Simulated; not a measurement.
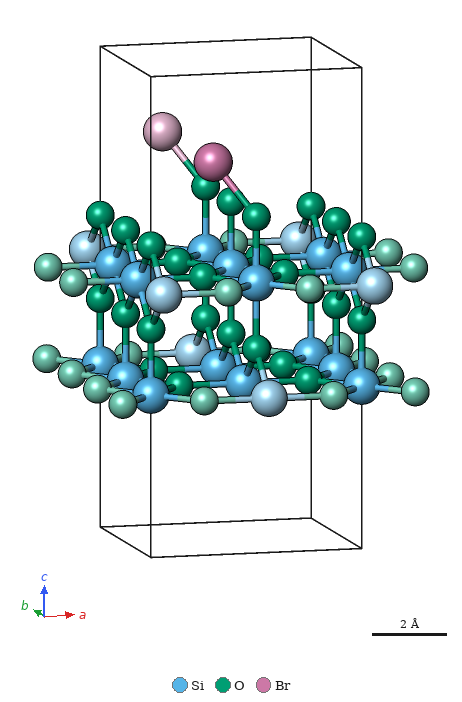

*The structure as given in the input (ball-and-stick view of the cell of the calculation, with the vacuum cut short, seen slightly off an axis; neighbours outside the cell are drawn fainter). An atom can appear more than once, as a periodic image.*

Geometry relaxation, with input and output: Si₈BrO₁₆ (part 1 of 2)

System: Si₈BrO₁₆ (slab, 25 atoms in the cell).
Method: DFT LDA, scalar-relativistic, plane waves, PAW, PAW set soft_1, spin-polarised.

The structure derives from an entry of the Crystallography Open Database. The input holds or restrains some coordinates. It belongs to a series of runs on one base structure; here: end point A relaxed.

### The input
```yaml
crystal:
  lattice:
    - [5.911554, 0.0, 0.0]
    - [0.0, 5.3356, 0.0]
    - [0.0, 0.0, 17.768851]
  atoms:
    - { symbol: Si, position: [0.0, 0.0, 0.0562783] }
    - { symbol: Si, position: [0.5, 0.25, 0.0562783] }
    - { symbol: O, position: [0.0, 0.0, 0.1583149] }
    - { symbol: O, position: [0.1933, 0.25, 0.0562783] }
    - { symbol: O, position: [0.5, 0.0, 0.1205876] }
    - { symbol: O, position: [0.8067, 0.25, 0.0562783] }
    - { symbol: Si, position: [0.5, 0.0, 0.2226242] }
    - { symbol: Si, position: [0.0, 0.25, 0.2226242] }
    - { symbol: O, position: [0.5, 0.0, 0.3246609] }
    - { symbol: O, position: [0.6933, 0.25, 0.2226242] }
    - { symbol: O, position: [0.0, 0.0, 0.2869336] }
    - { symbol: O, position: [0.3067, 0.25, 0.2226242] }
    - { symbol: Si, position: [0.0, 0.5, 0.0562783] }
    - { symbol: Si, position: [0.5, 0.75, 0.0562783] }
    - { symbol: O, position: [0.0, 0.5, 0.1583149] }
    - { symbol: O, position: [0.1933, 0.75, 0.0562783] }
    - { symbol: O, position: [0.5, 0.5, 0.1205876] }
    - { symbol: O, position: [0.8067, 0.75, 0.0562783] }
    - { symbol: Si, position: [0.5, 0.5, 0.2226242] }
    - { symbol: Si, position: [0.0, 0.75, 0.2226242] }
    - { symbol: O, position: [0.5, 0.5, 0.3246609] }
    - { symbol: O, position: [0.6933, 0.75, 0.2226242] }
    - { symbol: O, position: [0.0, 0.5, 0.2869336] }
    - { symbol: O, position: [0.3067, 0.75, 0.2226242] }
    - { symbol: Br, position: [0.3277817, 0.1339439, 0.4051388], spin: 1.0 }
magnetization:
  spin_polarized: true
basis:
  ecutwfc: 420.0
kpoints:
  mp_grid: { grid: [2, 3, 1] }
hamiltonian:
  xc: lda
  pseudopotentials: { kind: paw, paw: { folder: soft_1 } }
scf:
  occupations: { method: fermi_dirac, width: 0.02 }
  lower_state_search: "off"
relax:
  f_tol: 0.03
  max_steps: 60
  adjacent_minimum: "off"
  constraints: [{ sites: [0, 1, 3, 5, 12, 13, 15, 17] }]
```

Run as:
```bash
dft run input.yaml --threads 4 --pin off --max-ram 10240MiB --backend cpu --events-out ev --progress --plain --runs-dir out
```

### The program's output
```
Warning: [file] the record states the generating functional pbe (its physics header spells it `PBE`), which answers neither for hamiltonian.xc's functional nor for the lda family's — results may be inconsistent (PPs are generated against a specific XC)
Warning: [file] the record states the generating functional pbe (its physics header spells it `PBE`), which answers neither for hamiltonian.xc's functional nor for the lda family's — results may be inconsistent (PPs are generated against a specific XC)
Warning: [file] the record states the generating functional pbe (its physics header spells it `PBE`), which answers neither for hamiltonian.xc's functional nor for the lda family's — results may be inconsistent (PPs are generated against a specific XC)
Engine: dft, aarch64-unknown-linux-gnu
Pseudopotentials: kind: paw
Pseudopotential: Si, paw, valence charge 4, recommended cutoff 420 eV (normal), [file]
Pseudopotential: O, paw, valence charge 6, recommended cutoff 420 eV (normal), [file]
Pseudopotential: Br, paw, valence charge 7, recommended cutoff 420 eV (normal), [file]
Functional definition: SPW92
  exchange = slater_x
  correlation = pw_c
Crystal: 25 atoms, lattice volume = 560.460 Å³
Basis set: ecut = 420 eV, 10957 PW (Γ)
Bands: 93, of which v1, the nominal top of the filled ones, is band 68 counted from 1 (67 counted from 0)
Symmetry: 1 space group operations
Space group: P1 (ITA 1), of the structure as read, at distance tolerance 8.2e-5 Å
Magnetic group: BNS 1.1 (UNI 1), of the structure as read, at distance tolerance 8.2e-5 Å
k-points: 4 of 6 (time reversal used)
Non-local potential: Si, projectors of the file, l = 0: 2, l = 1: 2, l = 2: 1
Non-local potential: O, projectors of the file, l = 0: 2, l = 1: 2, l = 2: 1
Non-local potential: Br, projectors of the file, l = 0: 2, l = 1: 2, l = 2: 2
PAW form: soft (Blöchl's): semilocal exchange-correlation on the pseudo side does not see the compensation charge
PAW frozen core: Si, regenerated for the run's functional, and the local potential with it (the file was generated under x = pbe(κ = 0.804, μ = 0.2195149727645171), c = pbe(β = 0.06672455060314922))
PAW frozen core: O, regenerated for the run's functional, and the local potential with it (the file was generated under x = pbe(κ = 0.804, μ = 0.2195149727645171), c = pbe(β = 0.06672455060314922))
PAW frozen core: Br, regenerated for the run's functional, and the local potential with it (the file was generated under x = pbe(κ = 0.804, μ = 0.2195149727645171), c = pbe(β = 0.06672455060314922))
PAW one-centre angular grid: Si, 110 points (default); XC on 64 Gauss nodes
PAW one-centre angular grid: O, 110 points (default); XC on 64 Gauss nodes
PAW one-centre angular grid: Br, 110 points (default); XC on 64 Gauss nodes
Initial density: superposition of atomic densities (neutral atoms: chi_scale 0, normalization atom)
Starting moments: Σ|m| = 1 μB on 1 of 25 sites
Initial wavefunctions: pseudopotential atomic-orbital guess
Functional: x = slater, c = lda
SCF iter   1: F=—  HF=-16479.242936 eV  |F-HF|=—  |Δ(HF+E_count)|=         —  Δρ=5.86e-2 (↑5.86e-2 ↓5.77e-2)  dr2=1.07e2  dr2_m=1.27e-1  M=0.992 μB ∫|m|=1.029 μB  β_m=0.30  ethr=3.10e-3  ⟨swp⟩=8.9  Hψ=4185  notcnv=0  defer=56
preconditioner: auto → Resta (q_TF=auto, 2.152 Å⁻¹)  ε∞=2.1  [insulator: Δε(μ)=0.184 eV  Ē_g=17.358 eV  σ=0.020 eV  W_gap=0.98  n_scr=94 (ndim 8)  ℏωp=18.2 eV  f_vac=0.520  D(μ)=0.78/eV (n_scr^D=2)  ε∞_Penn≈2.1  vacuum switching on, ρ_ref=2.2e-2 e/Å³]
spin=Collinear: Resta preconditioning applied to the charge; magnetization (m = ρ↑ − ρ↓) channel mixes plain (no charge-response kernel on spin).
SCF iter   2: F=—  HF=-16463.813910 eV  |F-HF|=—  |Δ(HF+E_count)|=    1.54e1  Δρ=5.63e-2 (↑5.62e-2 ↓5.63e-2)  dr2=2.60e2  dr2_m=1.40e-1  M=0.764 μB ∫|m|=0.832 μB  β_m=0.30  ethr=3.10e-3  ⟨swp⟩=5.0  Hψ=1880  notcnv=0  defer=154
SCF iter   3: F=—  HF=-16470.681122 eV  |F-HF|=—  |Δ(HF+E_count)|=    6.87e0  Δρ=3.73e-2 (↑3.73e-2 ↓3.51e-2)  dr2=1.59e2  dr2_m=3.12e-1  M=0.999 μB ∫|m|=1.013 μB  β_m=0.30  ethr=3.10e-3  ⟨swp⟩=3.5  Hψ=1836  notcnv=0  defer=149
SCF iter   4: F=—  HF=-16459.215669 eV  |F-HF|=—  |Δ(HF+E_count)|=    1.15e1  Δρ=3.22e-2 (↑3.02e-2 ↓3.22e-2)  dr2=3.32e1  dr2_m=1.27e-1  M=0.163 μB ∫|m|=0.243 μB  β_m=0.30  ethr=3.10e-3  ⟨swp⟩=3.0  Hψ=1296  notcnv=0  defer=160
SCF iter   5: F=—  HF=-16456.690805 eV  |F-HF|=—  |Δ(HF+E_count)|=    2.52e0  Δρ=2.09e-2 (↑2.09e-2 ↓1.83e-2)  dr2=2.82e1  dr2_m=1.41e-1  M=0.969 μB ∫|m|=0.980 μB  β_m=0.30  ethr=3.10e-3  ⟨swp⟩=2.0  Hψ=1239  notcnv=0  defer=160
SCF iter   6: F=—  HF=-16455.231954 eV  |F-HF|=—  |Δ(HF+E_count)|=    1.46e0  Δρ=1.95e-2 (↑1.95e-2 ↓1.93e-2)  dr2=1.01e1  dr2_m=2.45e-1  M=0.883 μB ∫|m|=0.895 μB  β_m=0.30  ethr=3.10e-3  ⟨swp⟩=2.2  Hψ=865  notcnv=0  defer=160
SCF iter   7: F=—  HF=-16455.089099 eV  |F-HF|=—  |Δ(HF+E_count)|=   1.43e-1  Δρ=2.96e-2 (↑1.08e-2 ↓2.96e-2)  dr2=8.85e0  dr2_m=9.04e-1  M=1.708 μB ∫|m|=1.716 μB  β_m=0.30  ethr=3.10e-3  ⟨swp⟩=2.0  Hψ=1079  notcnv=0  defer=158
SCF iter   8: F=—  HF=-16455.110581 eV  |F-HF|=—  |Δ(HF+E_count)|=   2.15e-2  Δρ=2.70e-2 (↑1.76e-2 ↓2.70e-2)  dr2=5.22e1  dr2_m=4.62e-1  M=1.578 μB ∫|m|=1.631 μB  β_m=1.00  ethr=3.10e-3  ⟨swp⟩=2.4  Hψ=1012  notcnv=0  defer=155
SCF iter   9: F=—  HF=-16454.924888 eV  |F-HF|=—  |Δ(HF+E_count)|=   1.86e-1  Δρ=1.61e-2 (↑8.44e-3 ↓1.61e-2)  dr2=4.82e0  dr2_m=3.44e-1  M=1.831 μB ∫|m|=1.921 μB  β_m=0.30  ethr=3.10e-3  ⟨swp⟩=2.6  Hψ=818  notcnv=0  defer=149
SCF iter  10: F=—  HF=-16454.712393 eV  |F-HF|=—  |Δ(HF+E_count)|=   2.12e-1  Δρ=8.47e-3 (↑6.74e-3 ↓8.47e-3)  dr2=4.36e0  dr2_m=1.28e-1  M=1.661 μB ∫|m|=1.709 μB  β_m=1.00  ethr=3.10e-3  ⟨swp⟩=1.9  Hψ=800  notcnv=0  defer=149
SCF iter  11: F=—  HF=-16454.579847 eV  |F-HF|=—  |Δ(HF+E_count)|=   1.33e-1  Δρ=6.59e-3 (↑5.47e-3 ↓6.59e-3)  dr2=1.17e0  dr2_m=7.32e-2  M=2.143 μB ∫|m|=2.178 μB  β_m=1.00  ethr=3.10e-3  ⟨swp⟩=1.5  Hψ=659  notcnv=0  defer=149
SCF iter  12: F=—  HF=-16454.552768 eV  |F-HF|=—  |Δ(HF+E_count)|=   2.71e-2  Δρ=1.13e-2 (↑3.57e-3 ↓1.13e-2)  dr2=1.06e0  dr2_m=2.44e-1  M=2.243 μB ∫|m|=2.299 μB  β_m=0.30  ethr=8.67e-4  ⟨swp⟩=2.1  Hψ=819  notcnv=0  defer=154
SCF iter  13: F=—  HF=-16454.554017 eV  |F-HF|=—  |Δ(HF+E_count)|=   1.25e-3  Δρ=8.21e-3 (↑2.50e-3 ↓8.21e-3)  dr2=4.69e-1  dr2_m=1.16e-1  M=2.426 μB ∫|m|=2.474 μB  β_m=1.00  ethr=7.85e-4  ⟨swp⟩=1.2  Hψ=624  notcnv=0  defer=154
SCF iter  14: F=—  HF=-16454.907884 eV  |F-HF|=—  |Δ(HF+E_count)|=   3.54e-1  Δρ=1.76e-2 (↑1.03e-2 ↓1.76e-2)  dr2=2.38e1  dr2_m=1.69e-1  M=3.074 μB ∫|m|=3.115 μB  β_m=1.00  ethr=3.47e-4  ⟨swp⟩=3.4  Hψ=1084  notcnv=0  defer=153
SCF iter  15: F=—  HF=-16454.527133 eV  |F-HF|=—  |Δ(HF+E_count)|=   3.81e-1  Δρ=4.06e-3 (↑4.06e-3 ↓3.56e-3)  dr2=1.94e-1  dr2_m=5.50e-2  M=2.425 μB ∫|m|=2.505 μB  β_m=0.30  ethr=3.47e-4  ⟨swp⟩=4.6  Hψ=1324  notcnv=0  defer=135
Mixer restart at iter 15: flushing history
spin-set hold released at iteration 15 (site moments' squared step at or under half its running peak, from the soft ceiling on): the magnetisation degrees of freedom join the quasi-Newton model from the next iteration; the mixer history was flushed
SCF iter  16: F=—  HF=-16454.540279 eV  |F-HF|=—  |Δ(HF+E_count)|=   1.31e-2  Δρ=6.78e-3 (↑2.53e-3 ↓6.78e-3)  dr2=4.60e-1  dr2_m=8.67e-2  M=2.637 μB ∫|m|=2.707 μB  β_m=0.28  ethr=1.44e-4  ⟨swp⟩=3.4  Hψ=887  notcnv=0  defer=135
SCF iter  17: F=—  HF=-16454.662130 eV  |F-HF|=—  |Δ(HF+E_count)|=   1.22e-1  Δρ=1.20e-2 (↑3.79e-3 ↓1.20e-2)  dr2=4.33e0  dr2_m=1.83e-1  M=1.674 μB ∫|m|=1.842 μB  β_m=0.18  ethr=1.44e-4  ⟨swp⟩=3.1  Hψ=1123  notcnv=0  defer=135  recentre
SCF iter  18: F=—  HF=-16454.548099 eV  |F-HF|=—  |Δ(HF+E_count)|=   1.14e-1  Δρ=3.48e-3 (↑2.21e-3 ↓3.48e-3)  dr2=6.12e-1  dr2_m=2.26e-2  M=2.684 μB ∫|m|=2.748 μB  β_m=0.14  ethr=1.44e-4  ⟨swp⟩=2.1  Hψ=880  notcnv=0  defer=144
SCF iter  19: F=—  HF=-16454.544625 eV  |F-HF|=—  |Δ(HF+E_count)|=   3.47e-3  Δρ=4.12e-3 (↑1.70e-3 ↓4.12e-3)  dr2=2.46e-1  dr2_m=3.76e-2  M=2.296 μB ∫|m|=2.379 μB  β_m=0.10  ethr=1.44e-4  ⟨swp⟩=2.0  Hψ=602  notcnv=0  defer=144
SCF iter  20: F=—  HF=-16454.556073 eV  |F-HF|=—  |Δ(HF+E_count)|=   1.14e-2  Δρ=7.40e-3 (↑1.66e-3 ↓7.40e-3)  dr2=6.23e-1  dr2_m=6.20e-2  M=2.627 μB ∫|m|=2.695 μB  β_m=0.05  ethr=1.44e-4  ⟨swp⟩=1.5  Hψ=600  notcnv=0  defer=144  recentre
SCF iter  21: F=—  HF=-16454.542402 eV  |F-HF|=—  |Δ(HF+E_count)|=   1.37e-2  Δρ=1.55e-3 (↑1.37e-3 ↓1.55e-3)  dr2=1.04e-2  dr2_m=9.79e-3  M=2.536 μB ∫|m|=2.605 μB  β_m=0.12  ethr=1.44e-4  ⟨swp⟩=1.6  Hψ=738  notcnv=0  defer=138
SCF iter  22: F=—  HF=-16454.548410 eV  |F-HF|=—  |Δ(HF+E_count)|=   6.01e-3  Δρ=1.85e-3 (↑6.87e-4 ↓1.85e-3)  dr2=8.91e-2  dr2_m=6.52e-3  M=2.417 μB ∫|m|=2.491 μB  β_m=0.12  ethr=7.71e-6  ⟨swp⟩=2.0  Hψ=986  notcnv=0  defer=142
SCF iter  23: F=—  HF=-16454.549016 eV  |F-HF|=—  |Δ(HF+E_count)|=   6.06e-4  Δρ=7.16e-4 (↑4.81e-4 ↓7.16e-4)  dr2=1.41e-2  dr2_m=1.28e-3  M=2.594 μB ∫|m|=2.659 μB  β_m=0.12  ethr=7.71e-6  ⟨swp⟩=1.5  Hψ=612  notcnv=0  defer=142
[...]
  greatest PAW one-centre occupation: 0.918 electrons in one spin orbital (limit 2), on the Br atom at site 24 (counted from 0), in its partial waves of l = 0
relax step   1: F+E_penalty+E_count = -16454.55083910 eV  Δ(F+E_penalty+E_count) = +0.000e0 eV  max|allowed force component| = 4.872e0 eV/Å  Δτ_max = 0.0000 Å  (38 SCF iters, dr2 threshold 2.25e-5 eV, accepted)
Initial density: handed on by an earlier stage of this run
Starting moments: Σ|m| = 1 μB on 1 of 25 sites; this step starts from the density that it was given
Initial wavefunctions: those handed on with the density
preconditioner: auto → Resta (q_TF=auto, 2.152 Å⁻¹)  ε∞=2.5  [insulator: Δε(μ)=0.058 eV  Ē_g=15.055 eV  σ=0.020 eV  W_gap=0.62  n_scr=94 (ndim 8)  ℏωp=18.2 eV  f_vac=0.535  D(μ)=8.87/eV (n_scr^D=48)  ε∞_Penn≈2.5  vacuum switching on, ρ_ref=1.6e-2 e/Å³]
spin=Collinear: Resta preconditioning applied to the charge; magnetization (m = ρ↑ − ρ↓) channel mixes plain (no charge-response kernel on spin).
  greatest PAW one-centre occupation: 0.919 electrons in one spin orbital (limit 2), on the Br atom at site 24 (counted from 0), in its partial waves of l = 0
relax step   2: F+E_penalty+E_count = -16455.60703284 eV  Δ(F+E_penalty+E_count) = -1.056e0 eV  max|allowed force component| = 3.732e0 eV/Å  Δτ_max = 0.1948 Å  (14 SCF iters, dr2 threshold 1.00e-4 eV, accepted)
preconditioner: auto → LDOS  [metal: Δε(μ)=0.024 eV  Ē_g=15.109 eV  σ=0.020 eV  W_gap=0.28  n_scr=94 (ndim 8)  ℏωp=18.2 eV  f_vac=0.540  D(μ)=15.56/eV (n_scr^D=102)]
spin=Collinear: LDOS preconditioning applied to the charge; magnetization (m = ρ↑ − ρ↓) channel mixes plain (no charge-response kernel on spin).
relax step   3: F+E_penalty+E_count = -16456.80601635 eV  Δ(F+E_penalty+E_count) = -1.199e0 eV  max|allowed force component| = 1.807e0 eV/Å  Δτ_max = 0.1997 Å  (15 SCF iters, dr2 threshold 1.00e-4 eV, accepted)
preconditioner: auto → Resta (q_TF=auto, 2.152 Å⁻¹)  ε∞=2.5  [insulator: Δε(μ)=0.088 eV  Ē_g=15.041 eV  σ=0.020 eV  W_gap=0.77  n_scr=94 (ndim 8)  ℏωp=18.2 eV  f_vac=0.543  D(μ)=2.70/eV (n_scr^D=4)  ε∞_Penn≈2.5  vacuum switching on, ρ_ref=1.6e-2 e/Å³]
spin=Collinear: Resta preconditioning applied to the charge; magnetization (m = ρ↑ − ρ↓) channel mixes plain (no charge-response kernel on spin).
  greatest PAW one-centre occupation: 0.920 electrons in one spin orbital (limit 2), on the Br atom at site 24 (counted from 0), in its partial waves of l = 0
relax step   4: F+E_penalty+E_count = -16457.52640946 eV  Δ(F+E_penalty+E_count) = -7.204e-1 eV  max|allowed force component| = 2.058e0 eV/Å  Δτ_max = 0.1957 Å  (17 SCF iters, dr2 threshold 1.00e-4 eV, accepted)
preconditioner: auto → Resta (q_TF=auto, 2.152 Å⁻¹)  ε∞=2.5  [insulator: Δε(μ)=0.199 eV  Ē_g=15.116 eV  σ=0.020 eV  W_gap=0.98  n_scr=94 (ndim 8)  ℏωp=18.2 eV  f_vac=0.545  D(μ)=0.25/eV (n_scr^D=0)  ε∞_Penn≈2.5  vacuum switching on, ρ_ref=1.7e-2 e/Å³]
spin=Collinear: Resta preconditioning applied to the charge; magnetization (m = ρ↑ − ρ↓) channel mixes plain (no charge-response kernel on spin).
relax step   5: F+E_penalty+E_count = -16458.09684718 eV  Δ(F+E_penalty+E_count) = -5.704e-1 eV  max|allowed force component| = 1.467e0 eV/Å  Δτ_max = 0.1961 Å  (23 SCF iters, dr2 threshold 1.00e-4 eV, accepted)
preconditioner: auto → Resta (q_TF=auto, 2.152 Å⁻¹)  ε∞=2.4  [insulator: Δε(μ)=0.065 eV  Ē_g=15.358 eV  σ=0.020 eV  W_gap=0.61  n_scr=94 (ndim 8)  ℏωp=18.2 eV  f_vac=0.547  D(μ)=4.13/eV (n_scr^D=12)  ε∞_Penn≈2.4  vacuum switching on, ρ_ref=1.7e-2 e/Å³]
spin=Collinear: Resta preconditioning applied to the charge; magnetization (m = ρ↑ − ρ↓) channel mixes plain (no charge-response kernel on spin).
WARN: the starting moments were not kept: the SCF closed with an absolute magnetisation of 3.9e-3 μB, where they sum to 1 μB in size (1 site). That is at most 0.1 of that sum. Measured as dr2_m measures the in/out step, that magnetisation stands 1.6e-6 eV from none, at or under the dr2_threshold of 1.0e-4 eV: it is no larger than a step whose dr2_m would equal this threshold. The system may hold no moment; this SCF shows only that its start led to no more than that. This SCF took its magnetisation from the state that an earlier stage of the run handed on, and the starting moments (crystal.atoms[].spin, magnetization.per_species, magnetization.initial_magnetization, or on a non-collinear deck that types none of these the spinor_matrix: blocks that start its atoms; where the total moment is fixed, keep their sum and leave initial_magnetization as it is) reach it only through that state. Under a hybrid functional, moments that its semilocal warm-up loses can be held through it (magnetization.spin_locking: {lock_spins: true, release_at_the_exchange_loop: true}, refused in a deck that types no crystal.atoms[].spin or magnetization.per_species, and beside md: or magnetic_configurations:, beside output.atomic_orbital_hamiltonian at one k-point under exchange of full range, and beside output.current_voltage). To try another start, change the starting moments or, where the run itself opened from a saved state (the deck's checkpoint.read, a session's seed or a resume), run it without that state.
  greatest PAW one-centre occupation: 0.916 electrons in one spin orbital (limit 2), on the Br atom at site 24 (counted from 0), in its partial waves of l = 0
relax step   6: F+E_penalty+E_count = -16458.34207888 eV  Δ(F+E_penalty+E_count) = -2.452e-1 eV  max|allowed force component| = 2.275e0 eV/Å  Δτ_max = 0.1956 Å  (12 SCF iters, dr2 threshold 1.00e-4 eV, accepted)
preconditioner: auto → LDOS  [metal: Δε(μ)=0.003 eV  Ē_g=15.383 eV  σ=0.020 eV  W_gap=0.04  n_scr=94 (ndim 8)  ℏωp=18.2 eV  f_vac=0.548  D(μ)=10.43/eV (n_scr^D=62)]
spin=Collinear: LDOS preconditioning applied to the charge; magnetization (m = ρ↑ − ρ↓) channel mixes plain (no charge-response kernel on spin).
  greatest PAW one-centre occupation: 0.917 electrons in one spin orbital (limit 2), on the Br atom at site 24 (counted from 0), in its partial waves of l = 0
relax step   7: F+E_penalty+E_count = -16458.55366089 eV  Δ(F+E_penalty+E_count) = -2.116e-1 eV  max|allowed force component| = 5.653e-1 eV/Å  Δτ_max = 0.2000 Å  (21 SCF iters, dr2 threshold 1.00e-4 eV, accepted)
preconditioner: auto → Resta (q_TF=auto, 2.152 Å⁻¹)  ε∞=2.4  [insulator: Δε(μ)=0.094 eV  Ē_g=15.330 eV  σ=0.020 eV  W_gap=0.58  n_scr=94 (ndim 8)  ℏωp=18.2 eV  f_vac=0.547  D(μ)=5.86/eV (n_scr^D=26)  ε∞_Penn≈2.4  vacuum switching on, ρ_ref=1.7e-2 e/Å³]
spin=Collinear: Resta preconditioning applied to the charge; magnetization (m = ρ↑ − ρ↓) channel mixes plain (no charge-response kernel on spin).
```

Run time: the LDA relaxation behind this (25 atoms in its input) needed 3.6 min of wall time on 4 threads of Arm Neoverse V1, with a peak memory of 1.2 GiB. The host was shared, and the program was a development build.
